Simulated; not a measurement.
# SiC+ (doublet): correlated methods under varied settings

Aim: run SiC+ (doublet) at one geometry under a spread of methods and options, and see what each costs and gives.

The runs use an electronic-structure code, Gaussian basis; the settings change from run to run.

14 further runs of the same task are left out: 1 for a known fault of the program, 6 that didn't finish, 7 set aside as unsound or not needed.

## (1) What is computed

The geometry is a PBE0/def2-TZVP stationary point (not a proven minimum) of the parent state, kept for this charge and spin.

2 atoms, charge 1, spin multiplicity 2.

Atoms are counted from 1 here; the program's logs count them from 0.

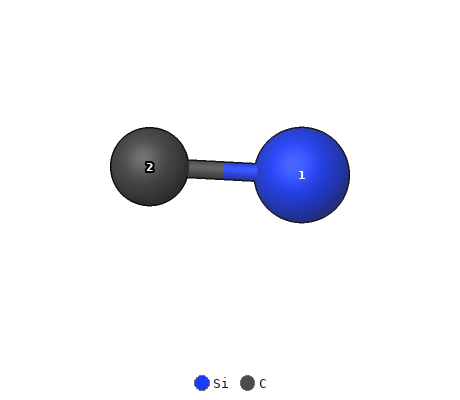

The structure; silicon blue, carbon dark grey; atoms are numbered from 1 in the order of the file.

## (2) CISD/aug-cc-pVDZ

in.yaml reads:

```yaml
crystal:
  periodic: [false, false, false]
  atoms:
    - {symbol: Si, position_ang: [0.000000, 0.000000, 0.000000]}
    - {symbol: C, position_ang: [0.000000, 0.000000, 1.635786]}
basis:
  gaussian: {orbitals: aug-cc-pVDZ}
total_charge: 1
magnetization: {spin_polarized: false, initial_magnetization: 1}
correlation: {active_space: {ras: {orbitals: [3, 1, 40], electrons: 7, max_holes: 2, max_particles: 2}, fixed_orbitals: true}}
```

Launch:

```bash
$ dft run in.yaml --threads 1 --pin off --events-out ev --progress --plain --max-ram 2176MiB
```

What it wrote:

```text
Functional definition: HF
  name "HF"
  cite "Fock, Z. Phys. 61, 126 (1930) doi:10.1007/BF01340294"
  parent pbe
  exchange = exact_x
  correlation = 0
520 factors; integrals over basis functions are off by at most 6.9e-4 eV
mean field evaluation 1: about -8871.7145 eV, gradient 3.5e1 eV
mean field evaluation 2: about -8871.7149 eV, gradient 3.5e1 eV
mean field evaluation 4: about -8876.3905 eV, gradient 3.4e0 eV
mean field evaluation 8: about -8876.7335 eV, gradient 9.9e-2 eV
mean field evaluation 16: about -8876.7771 eV, gradient 5.1e-1 eV
mean field evaluation 32: about -8877.1932 eV, gradient 1.0e0 eV
mean field evaluation 64: about -8873.1727 eV, gradient 2.5e-2 eV
mean field evaluation 96: about -8876.7337 eV, gradient 1.3e-3 eV
mean field evaluation 128: about -8877.0154 eV, gradient 1.9e-1 eV
mean field evaluation 160: about -8877.2507 eV, gradient 2.4e-1 eV
mean field evaluation 192: about -8876.9357 eV, gradient 1.7e-6 eV
mean field evaluation 224: about -8876.7040 eV, gradient 1.1e0 eV
mean field -8877.25347924 eV, -326.2330481437 hartree, gradient 2.1e-6 eV, S^2 0.750000; 24 other end points of the search recorded, 0 dependent functions left out
reference -8877.25347924 eV, -326.2330481437 hartree; 10, 9 occupied and 40, 41 virtual orbitals, 520 factors
state -8881.69083759 eV, -326.3961180552 hartree
Total energy: -8881.69083759 eV, -326.3961180552 hartree
```

Run time: 2.6 s. Hardware: 1 thread of Intel Xeon 6975P-C, shared host.

From the report: 10,639 determinants.

## (3) CISDTQ/STO-3G

in.yaml reads:

```yaml
crystal:
  periodic: [false, false, false]
  atoms:
    - {symbol: Si, position_ang: [0.000000, 0.000000, 0.000000]}
    - {symbol: C, position_ang: [0.000000, 0.000000, 1.635786]}
basis:
  gaussian: {orbitals: STO-3G}
total_charge: 1
magnetization: {spin_polarized: false, initial_magnetization: 1}
correlation: {active_space: {ras: {orbitals: [3, 1, 4], electrons: 7, max_holes: 4, max_particles: 4}, fixed_orbitals: true}}
```

Same command.

What it wrote:

```text
Functional definition: HF
  name "HF"
  cite "Fock, Z. Phys. 61, 126 (1930) doi:10.1007/BF01340294"
  parent pbe
  exchange = exact_x
  correlation = 0
156 factors; integrals over basis functions are off by at most 3.2e-5 eV
mean field evaluation 1: about -8770.9915 eV, gradient 2.9e1 eV
mean field evaluation 2: about -8771.0010 eV, gradient 2.9e1 eV
mean field evaluation 4: about -8774.8906 eV, gradient 3.1e0 eV
mean field evaluation 8: about -8775.2025 eV, gradient 9.6e-4 eV
mean field evaluation 16: about -8775.5186 eV, gradient 1.1e0 eV
mean field evaluation 32: about -8770.8253 eV, gradient 8.7e0 eV
mean field evaluation 64: about -8770.0196 eV, gradient 6.3e-4 eV
mean field evaluation 96: about -8775.7993 eV, gradient 9.7e-1 eV
mean field evaluation 128: about -8775.7351 eV, gradient 2.8e0 eV
mean field evaluation 160: about -8775.7988 eV, gradient 2.0e-1 eV
mean field -8775.79784890 eV, -322.5046224978 hartree, gradient 5.8e-6 eV, S^2 0.750000; 18 other end points of the search recorded, 0 dependent functions left out
reference -8775.79784890 eV, -322.5046224978 hartree; 10, 9 occupied and 4, 5 virtual orbitals, 156 factors
state -8779.66933507 eV, -322.6468969903 hartree
Total energy: -8779.66933507 eV, -322.6468969903 hartree
```

It took 0.36 s on 1 thread of Intel Xeon 6975P-C, shared host.

From the report: 781 determinants.

## (4) CASCI(3,9)/6-31G

in.yaml reads:

```yaml
crystal:
  periodic: [false, false, false]
  atoms:
    - {symbol: Si, position_ang: [0.000000, 0.000000, 0.000000]}
    - {symbol: C, position_ang: [0.000000, 0.000000, 1.635786]}
basis:
  gaussian: {orbitals: 6-31G}
total_charge: 1
magnetization: {spin_polarized: false, initial_magnetization: 1}
correlation: {active_space: {window: {electrons: 3, orbitals: 9}, fixed_orbitals: true}}
scf: {lower_state_search: off}
```

Same command.

What it wrote:

```text
Functional definition: HF
  name "HF"
  cite "Fock, Z. Phys. 61, 126 (1930) doi:10.1007/BF01340294"
  parent pbe
  exchange = exact_x
  correlation = 0
these checks for a lower state are left out or cut short: stability, starts, cluster_reference, orbital_swaps, neighbouring_geometries, increment
267 factors; integrals over basis functions are off by at most 8.5e-5 eV
mean field evaluation 1: about -8870.9283 eV, gradient 3.0e1 eV
mean field evaluation 2: about -8870.9327 eV, gradient 3.0e1 eV
mean field evaluation 4: about -8874.6934 eV, gradient 2.7e0 eV
mean field evaluation 8: about -8874.9821 eV, gradient 1.7e-1 eV
mean field -8874.98285525 eV, -326.1496042510 hartree, gradient 3.9e-6 eV, S^2 0.750000; 0 other end points of the search recorded, 0 dependent functions left out
reference -8874.98285525 eV, -326.1496042510 hartree; 10, 9 occupied and 12, 13 virtual orbitals, 267 factors
state -8875.93330420 eV, -326.1845326055 hartree
Total energy: -8875.93330420 eV, -326.1845326055 hartree
Checks for a lower state left out: stability, starts, cluster_reference, orbital_swaps, neighbouring_geometries, increment
```

Wall time 0.12 s (1 thread of Intel Xeon 6975P-C, shared host).

From the report: 81 determinants; active occupations 1.75, 0.98, 0.18, 0.07, 0.02, 0.00, 0.00, 0.00, 0.00.

## (5) BCCD on UHF/def2-mTZVP

in.yaml reads:

```yaml
crystal:
  periodic: [false, false, false]
  atoms:
    - {symbol: Si, position_ang: [0.000000, 0.000000, 0.000000]}
    - {symbol: C, position_ang: [0.000000, 0.000000, 1.635786]}
basis:
  gaussian: {orbitals: def2-mTZVP}
total_charge: 1
magnetization: {spin_polarized: true, initial_magnetization: 1}
correlation: {method: bccd, electrons: outside_noble_gas}
output: {forces: true}
```

Launched as before.

What it wrote:

```text
Functional definition: HF
  name "HF"
  cite "Fock, Z. Phys. 61, 126 (1930) doi:10.1007/BF01340294"
  parent pbe
  exchange = exact_x
  correlation = 0
356 factors; integrals over basis functions are off by at most 1.3e-3 eV
mean field evaluation 1: about -8871.8532 eV, gradient 2.6e1 eV
mean field evaluation 2: about -8871.8594 eV, gradient 2.6e1 eV
mean field evaluation 4: about -8876.6682 eV, gradient 2.4e0 eV
mean field evaluation 8: about -8877.0949 eV, gradient 1.4e0 eV
mean field evaluation 16: about -8878.4401 eV, gradient 2.0e-6 eV
mean field evaluation 32: about -8878.4401 eV, gradient 2.2e-6 eV
mean field evaluation 64: about -8876.8609 eV, gradient 1.5e-2 eV
mean field evaluation 96: about -8877.5958 eV, gradient 2.7e0 eV
mean field evaluation 128: about -8878.8380 eV, gradient 1.4e-5 eV
mean field evaluation 160: about -8873.4421 eV, gradient 2.1e1 eV
mean field evaluation 192: about -8877.5873 eV, gradient 5.2e-6 eV
mean field evaluation 224: about -8879.0099 eV, gradient 9.7e-2 eV
mean field evaluation 256: about -8878.7348 eV, gradient 3.3e0 eV
mean field evaluation 288: about -8877.1148 eV, gradient 1.9e-5 eV
mean field evaluation 320: about -8870.2355 eV, gradient 1.6e1 eV
mean field evaluation 352: about -8879.0107 eV, gradient 6.1e-2 eV
mean field evaluation 384: about -8878.8380 eV, gradient 4.4e-4 eV
mean field evaluation 416: about -8877.5530 eV, gradient 2.5e-1 eV
mean field evaluation 448: about -8877.6667 eV, gradient 4.5e-1 eV
mean field evaluation 480: about -8877.6819 eV, gradient 3.8e-1 eV
mean field evaluation 512: about -8877.7231 eV, gradient 1.1e0 eV
mean field evaluation 544: about -8877.2688 eV, gradient 1.2e-1 eV
mean field evaluation 576: about -8877.2778 eV, gradient 1.3e-1 eV
mean field evaluation 608: about -8877.5828 eV, gradient 5.5e-1 eV
mean field evaluation 640: about -8877.6485 eV, gradient 5.2e-1 eV
mean field evaluation 672: about -8877.6979 eV, gradient 2.8e-1 eV
mean field evaluation 704: about -8877.7144 eV, gradient 2.7e-1 eV
mean field evaluation 736: about -8876.8848 eV, gradient 2.3e0 eV
mean field evaluation 768: about -8877.0608 eV, gradient 6.6e-1 eV
mean field evaluation 800: about -8877.2717 eV, gradient 8.1e-2 eV
mean field evaluation 832: about -8877.2837 eV, gradient 1.5e-1 eV
mean field evaluation 864: about -8877.1370 eV, gradient 1.1e-1 eV
mean field evaluation 896: about -8877.5460 eV, gradient 1.9e0 eV
mean field evaluation 928: about -8877.2725 eV, gradient 2.0e0 eV
mean field -8879.01224347 eV, -326.2976815367 hartree, gradient 3.0e-6 eV, S^2 1.954571; 25 other end points of the search recorded, 0 dependent functions left out
determinant -8879.01224347 eV, -326.2976815367 hartree, with singles and doubles -8883.11340123 eV, -326.4483963048 hartree
determinant -8878.83801516 eV, -326.2912787647 hartree, with singles and doubles -8883.11215896 eV, -326.4483506522 hartree
determinant -8878.80287228 eV, -326.2899872875 hartree, with singles and doubles -8883.07784572 eV, -326.4470896638 hartree
determinant -8878.44013409 eV, -326.2766569049 hartree, with singles and doubles -8882.38512191 eV, -326.4216325331 hartree
determinant -8878.01677113 eV, -326.2610986030 hartree, with singles and doubles -8882.68388169 eV, -326.4326117526 hartree
determinant -8877.60294942 eV, -326.2458909359 hartree, with singles and doubles -8882.09404558 eV, -326.4109356754 hartree
determinant -8877.58725997 eV, -326.2453143590 hartree, with singles and doubles -8882.15890870 eV, -326.4133193512 hartree
determinant -8877.32979171 eV, -326.2358525752 hartree, with singles and doubles -8882.51187420 eV, -326.4262905939 hartree
determinant -8877.14103495 eV, -326.2289158922 hartree, with singles and doubles -8881.78911611 eV, -326.3997297243 hartree
determinant -8879.01224347 eV, -326.2976815367 hartree, with singles and doubles -8883.16431626 eV, -326.4502673974 hartree
determinant -8878.83801516 eV, -326.2912787647 hartree, with singles and doubles -8883.18135907 eV, -326.4508937094 hartree
determinant -8878.80287228 eV, -326.2899872875 hartree, with singles and doubles -8883.14598394 eV, -326.4495936972 hartree
determinant -8878.01677113 eV, -326.2610986030 hartree, with singles and doubles -8883.12932723 eV, -326.4489815745 hartree
determinant -8878.44013409 eV, -326.2766569049 hartree, with singles and doubles -8882.40839730 eV, -326.4224878881 hartree
determinant -8877.60294942 eV, -326.2458909359 hartree, with singles and doubles -8882.12735185 eV, -326.4121596585 hartree
determinant -8877.58725997 eV, -326.2453143590 hartree, with singles and doubles -8882.15465527 eV, -326.4131630407 hartree
determinant -8877.32979171 eV, -326.2358525752 hartree, with singles and doubles -8882.50492586 eV, -326.4260352473 hartree
determinant -8877.14103495 eV, -326.2289158922 hartree, with singles and doubles -8881.75461246 eV, -326.3984617385 hartree
6 core orbitals not correlated: weight in the atoms' cores, before any rotation towards them, 1.000 or more for the frozen orbitals, at most 0.000 for the correlated occupied ones
reference -8879.01224347 eV, -326.2976815367 hartree; 4, 3 occupied and 31, 32 virtual orbitals, 356 factors
second order -2.90430005 eV of doubles, -0.00000000 eV of singles
cycle   1  -4.12417688 eV  change    2.8e-2 eV  update   2.9e-2
cycle   2  -4.12621122 eV  change   -2.0e-3 eV  update   1.0e-2
cycle   3  -4.11715627 eV  change    9.1e-3 eV  update   6.8e-3
cycle   4  -4.11881420 eV  change   -1.7e-3 eV  update   4.8e-3
cycle   5  -4.12223049 eV  change   -3.4e-3 eV  update   3.7e-3
cycle   6  -4.12574160 eV  change   -3.5e-3 eV  update   3.0e-3
cycle   7  -4.12672013 eV  change   -9.8e-4 eV  update   2.0e-3
cycle   8  -4.12834205 eV  change   -1.6e-3 eV  update   1.4e-3
cycle   9  -4.13079642 eV  change   -2.5e-3 eV  update   1.0e-3
cycle  10  -4.13277305 eV  change   -2.0e-3 eV  update   7.6e-4
cycle  11  -4.13486012 eV  change   -2.1e-3 eV  update   5.9e-4
cycle  12  -4.13606679 eV  change   -1.2e-3 eV  update   4.3e-4
cycle  13  -4.13628795 eV  change   -2.2e-4 eV  update   3.6e-4
cycle  14  -4.13677092 eV  change   -4.8e-4 eV  update   3.2e-4
cycle  15  -4.13662893 eV  change    1.4e-4 eV  update   3.0e-4
cycle  16  -4.13675085 eV  change   -1.2e-4 eV  update   2.6e-4
cycle  17  -4.13663046 eV  change    1.2e-4 eV  update   2.3e-4
cycle  18  -4.13659264 eV  change    3.8e-5 eV  update   1.9e-4
cycle  19  -4.13640643 eV  change    1.9e-4 eV  update   1.2e-4
cycle  20  -4.13639337 eV  change    1.3e-5 eV  update   7.3e-5
cycle  21  -4.13631704 eV  change    7.6e-5 eV  update   4.8e-5
cycle  22  -4.13635098 eV  change   -3.4e-5 eV  update   3.3e-5
cycle  23  -4.13632128 eV  change    3.0e-5 eV  update   1.9e-5
cycle  24  -4.13630249 eV  change    1.9e-5 eV  update   1.1e-5
cycle  25  -4.13627612 eV  change    2.6e-5 eV  update   6.4e-6
cycle  26  -4.13627165 eV  change    4.5e-6 eV  update   2.6e-6
cycle  27  -4.13626935 eV  change    2.3e-6 eV  update   1.5e-6
cycle  28  -4.13626969 eV  change   -3.4e-7 eV  update   9.9e-7
cycle  29  -4.13627096 eV  change   -1.3e-6 eV  update   6.7e-7
cycle  30  -4.13627168 eV  change   -7.2e-7 eV  update   4.7e-7
cycle  31  -4.13627207 eV  change   -3.9e-7 eV  update   3.9e-7
cycle  32  -4.13627243 eV  change   -3.6e-7 eV  update   3.2e-7
cycle  33  -4.13627313 eV  change   -7.0e-7 eV  update   2.6e-7
cycle  34  -4.13627333 eV  change   -1.9e-7 eV  update   2.1e-7
cycle  35  -4.13627356 eV  change   -2.4e-7 eV  update   1.8e-7
cycle  36  -4.13627367 eV  change   -1.1e-7 eV  update   1.5e-7
cycle  37  -4.13627374 eV  change   -6.5e-8 eV  update   1.5e-7
WARN: the results are in doubt because among natural orbitals full CI differs from the method by +0.509 eV
the calculation of the forces begins
Total energy: -8883.14851720 eV, -326.4496867928 hartree
Atom 0 at     0.000000     0.000000     0.000000 Å, force    -0.000000    -0.000000    -6.047813 eV/Å
Atom 1 at     0.000000     0.000000     1.635786 Å, force     0.000000     0.000000     6.047813 eV/Å
Dipole moment:     0.003767    -0.000000    -0.197428 e Å
In doubt: among natural orbitals full CI differs from the method by +0.509 eV
```

Run time: 9.5 s. Hardware: 1 thread of Intel Xeon 6975P-C, shared host.

From the report: ⟨S²⟩ of the determinant 1.955 (pure doublet: 0.75); correlation -4.1363 eV; largest double amplitude 0.15. The determinant is far from a pure spin state, so its energy mixes those of several spin states (harmless only where they are near-degenerate, as at dissociation). The program marks this result as in doubt; its last lines say why.

## (6) CASSCF(17,9)/6-31G

in.yaml reads:

```yaml
crystal:
  periodic: [false, false, false]
  atoms:
    - {symbol: Si, position_ang: [0.000000, 0.000000, 0.000000]}
    - {symbol: C, position_ang: [0.000000, 0.000000, 1.635786]}
basis:
  gaussian: {orbitals: 6-31G}
total_charge: 1
magnetization: {spin_polarized: false, initial_magnetization: 1}
correlation: {active_space: {window: {electrons: 17, orbitals: 9}, states: [{multiplicity: 2, weights: [1, 0.5, 1, 1]}]}}
accuracy: high
```

The command is unchanged.

What it wrote:

```text
Functional definition: HF
  name "HF"
  cite "Fock, Z. Phys. 61, 126 (1930) doi:10.1007/BF01340294"
  parent pbe
  exchange = exact_x
  correlation = 0
464 factors; integrals over basis functions are off by at most 3.2e-9 eV
mean field evaluation 1: about -8870.9271 eV, gradient 3.0e1 eV
mean field evaluation 2: about -8870.9321 eV, gradient 3.0e1 eV
mean field evaluation 4: about -8874.6933 eV, gradient 2.7e0 eV
mean field evaluation 8: about -8874.9822 eV, gradient 1.7e-1 eV
mean field evaluation 16: about -8875.0275 eV, gradient 4.4e-1 eV
mean field evaluation 32: about -8875.3972 eV, gradient 2.9e-7 eV
mean field evaluation 64: about -8868.4875 eV, gradient 1.3e1 eV
mean field evaluation 96: about -8870.1575 eV, gradient 3.2e-6 eV
mean field evaluation 128: about -8874.7722 eV, gradient 1.9e-1 eV
mean field evaluation 160: about -8875.0870 eV, gradient 9.8e-1 eV
mean field evaluation 192: about -8867.0707 eV, gradient 4.2e1 eV
mean field -8875.39720181 eV, -326.1648312063 hartree, gradient 1.2e-8 eV, S^2 0.750000; 19 other end points of the search recorded, 0 dependent functions left out
reference -8875.39720181 eV, -326.1648312063 hartree; 10, 9 occupied and 12, 13 virtual orbitals, 464 factors
state -8874.82340975 eV, -326.1437447370 hartree
state -8874.82041169 eV, -326.1436345602 hartree
state -8870.92045887 eV, -326.0003139375 hartree
state -8861.23375627 eV, -325.6443341831 hartree
Total energy: -8869.82509450 eV, -325.9600600393 hartree
```

It took 0.96 s on 1 thread of Intel Xeon 6975P-C, shared host.

From the report: 9 determinants; active occupations (of the averaged states) 2.00, 2.00, 2.00, 2.00, 2.00, 1.86, 1.71, 1.71, 1.71.

(Part 1 of 2 ends here.)
